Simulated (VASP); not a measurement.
# Electronic density of states of Mo₃Sb₇

Mo₃Sb₇ in the cubic space group Im3̄m, with a = 9.617 Å. An r²SCAN calculation by VASP (5 × 5 × 5 k-points). The curves are smoothed (Gaussian, σ = 0.1 eV). Projections count the spheres around the atoms, so they don't add up to the total; percentages are shares of the projected part. Zero is the Fermi level.

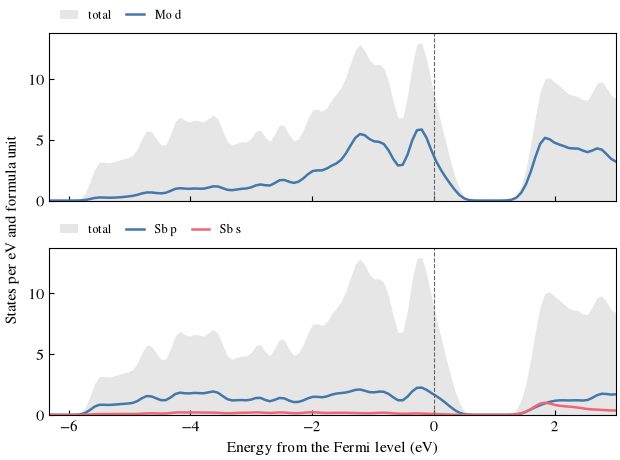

At the Fermi level the density of states is 9.0 states per eV and formula unit, mainly Mo d (65 %) with Sb p (28 %). That is read off the smoothed curve; the run's unsmoothed value, 10, hangs more on the mesh. The highest peak of filled states in the plot, at about −0.2 eV, is mostly Mo d (66 %) with Sb p (27 %).

Spin–orbit coupling is left out; with Sb it would split and shift some states.

Cost of the run (VASP, SCF and DOS, r2SCAN, Sb7Mo3, 20 atoms, k-mesh 5×5×5, cutoff 400 eV): 4.8 min of wall time on 8 MPI ranks of Intel Xeon 6975P-C (Granite Rapids), shared host.
